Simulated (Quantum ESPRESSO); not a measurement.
# Infrared spectrum of KCl from first principles

KCl (space group Pm3̄m, No. 221), a = 3.635 Å. The modes were computed with LDA in Quantum ESPRESSO (a plane-wave cutoff of 980 eV and 6 × 6 × 6 k-points), at the computed lattice constants. Each line is drawn with a width of 4 cm⁻¹, chosen for the plot; the lines are those of transverse modes, and the longitudinal ones of polar modes lie higher.

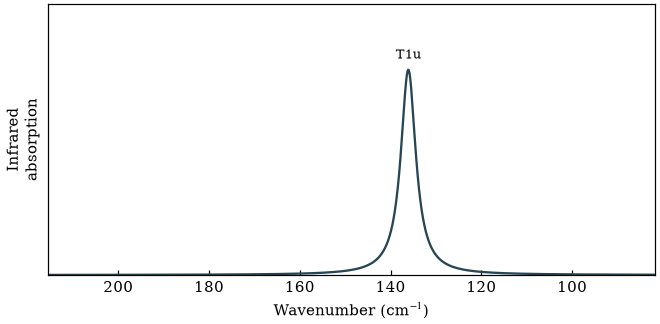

With two atoms in the primitive cell there are 3 optical modes. The two transverse ones lie at 136.1 cm⁻¹; the longitudinal one is lifted by its electric field.

This is not the usual form of KCl, which has the space group Fm3̄m.

Measured cost of this study's runs, whether or not they are used above (LDA, KCl, 2 atoms, k-mesh 6×6×6, cutoff 72 Ry), on shared hosts:

| program | run | hardware | wall time |
| --- | --- | --- | --- |
| Quantum ESPRESSO's pw.x | SCF | 4 MPI ranks of Arm Neoverse V2 | 3.3 s |
| Quantum ESPRESSO's ph.x | phonons by linear response | 4 MPI ranks of Arm Neoverse V2 | 42 s |
| Quantum ESPRESSO's dynmat.x | zone-centre modes, IR and Raman | 1 thread of Arm Neoverse V2 | 0.46 s |

Each time is that of one step. Some steps read the files of earlier runs, which need not all be listed here.

[This study's Quantum ESPRESSO runs used version 7.5.]
